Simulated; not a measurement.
# BGeN (singlet): inputs that go wrong at a displaced geometry (v2)

2 inputs are run for BGeN (singlet) as typed; the log has to tell whether the result can be used and what must change.

Program: an electronic-structure code, Gaussian basis. Level of theory: the settings change from run to run. These are calculated values, not measurements.

19 further runs of the same task are left out: 9 that didn't finish, 10 set aside as unsound or not needed.

## (1) What is computed

The geometry is a PBE0/def2-TZVP stationary point (not a proven minimum) with its atoms shifted at random (size 0.100 Å). No spin-orbit coupling is included. The filled d shell of Ge may be among the frozen orbitals whatever the setting's name suggests; the logs give the count.

3 atoms, charge 0, spin multiplicity 1.

Atoms are counted from 1 here; the program's logs count them from 0.

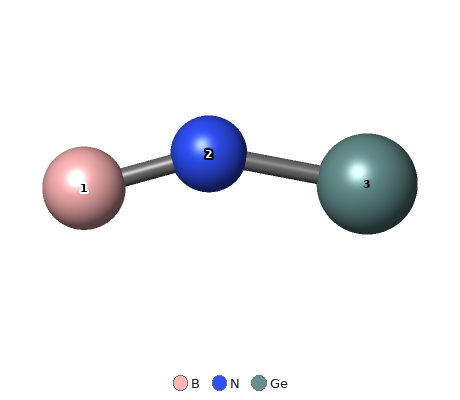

The structure; boron pink, nitrogen blue, germanium teal; atoms are numbered from 1 in the order of the file.

## (2) Input 1

Contents of in.yaml:

```yaml
crystal:
  periodic: [false, false, false]
  atoms:
    - {symbol: B, position_ang: [0.089476, -0.138433, 2.408146]}
    - {symbol: N, position_ang: [-0.075398, 0.230124, 1.105248]}
    - {symbol: Ge, position_ang: [0.001222, -0.023770, -0.571522]}
basis:
  gaussian: {orbitals: cc-pVDZ}
correlation: {active_space: {ras: {orbitals: [6, 0, 33], electrons: 13, max_holes: 2, max_particles: 2}, fixed_orbitals: true}}
scf: {lower_state_search: off}
```

Command:

```
dft run in.yaml --threads 1 --pin off --events-out ev --progress --plain --max-ram 2393MiB
```

What it wrote:

```text
Functional definition: HF
  name "HF"
  cite "Fock, Z. Phys. 61, 126 (1930) doi:10.1007/BF01340294"
  parent pbe
  exchange = exact_x
  correlation = 0
these checks for a lower state are left out or cut short: stability, starts, cluster_reference, orbital_swaps, neighbouring_geometries, increment
598 factors; integrals over basis functions are off by at most 9.1e-4 eV
mean field evaluation 1: about -58620.2570 eV, gradient 4.0e1 eV
mean field evaluation 2: about -58620.3277 eV, gradient 4.0e1 eV
mean field evaluation 4: about -58624.4491 eV, gradient 3.1e0 eV
mean field evaluation 8: about -58624.5077 eV, gradient 1.6e-1 eV
mean field -58624.50809520 eV, -2154.4109353798 hartree, gradient 2.7e-6 eV, S^2 0.000000; 0 other end points of the search recorded, 0 dependent functions left out
reference -58624.50809520 eV, -2154.4109353798 hartree; 22, 22 occupied and 33, 33 virtual orbitals, 598 factors
Error: 13 electrons in 39 orbitals form no window around the highest filled level of the reference
```

Run time: 1.5 s. Hardware: 1 thread of Intel Xeon at 2.50GHz, shared host.

Diagnosis: The run stopped with an error. The electron count of the restricted space is wrong. To mend it, count the correlated electrons again.

## (3) Input 2

Contents of in.yaml:

```yaml
crystal:
  periodic: [false, false, false]
  atoms:
    - {symbol: B, position_ang: [0.089476, -0.138433, 2.408146]}
    - {symbol: N, position_ang: [-0.075398, 0.230124, 1.105248]}
    - {symbol: Ge, position_ang: [0.001222, -0.023770, -0.571522]}
basis:
  gaussian: {orbitals: STO-3G}
magnetization: {spin_polarized: false}
hamiltonian: {xc: {name: B3LYP}}
correlation: {method: sc_nevpt2, electrons: all, diis_vectors: 4}
output: {forces: true}
```

The command is unchanged.

What it wrote:

```text
Error: "diis_vectors" apply only to coupled cluster; leave them out
```

Run time: 0.04 s. Hardware: 1 thread of Intel Xeon at 2.50GHz, shared host.

**Diagnosis.** The run was refused. It says: «"diis_vectors" apply only to coupled cluster».

## (4) Summary

```tsv
input	level	ended	cause	time
1	CISD/cc-pVDZ	stopped by an error	the electron count of the restricted space is wrong	1.5 s
2	'sc_nevpt2'/STO-3G	refused	"diis_vectors" apply only to coupled cluster	0.04 s
```

1 stopped by an error, 1 refused.
